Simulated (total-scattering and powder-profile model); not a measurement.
# Distances between atoms in CrSe₂: the function G(r)

CrSe₂ (space group P3̄m1, No. 164), with a = 3.528 Å and c = 5.773 Å (computed by DFT). The reduced pair distribution function G(r) below was computed from this structure for X-rays, with data up to Q = 24 Å⁻¹.

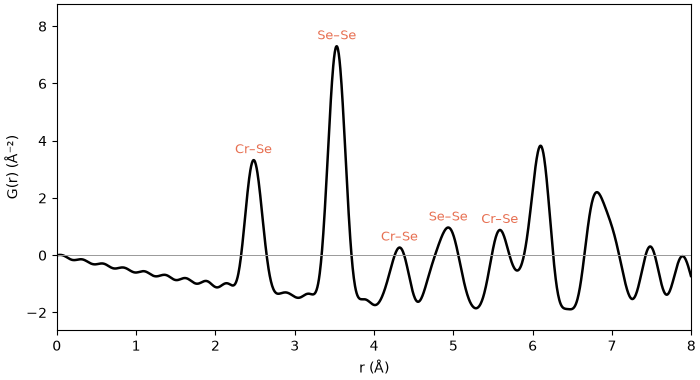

The first peak, at 2.48 Å, comes from Cr–Se pairs: in the structure Cr has six Se neighbours at 2.49 Å. Next come Se–Se pairs at 3.51 to 3.56 Å and Cr–Cr pairs at 3.53 Å. The crystal is a sphere 20 Å across. Pairs farther apart than that don't exist, so G(r) dies out towards it. With X-rays a pair counts by the product of its electrons: Se–Se weighs 2.0 times as much as Cr–Cr.

| pair | distance (Å) | neighbours per first atom |
| --- | --- | --- |
| Cr–Se | 2.49 | 6 |
| Se–Se | 3.51 to 3.56 | 12 |
| Cr–Cr | 3.53 | 6 |
| Cr–Se | 4.32 | 6 |
| Cr–Se | 4.80 | 6 |
| Se–Se | 4.97 to 5.01 | 6 |
| Cr–Se | 5.57 | 12 |
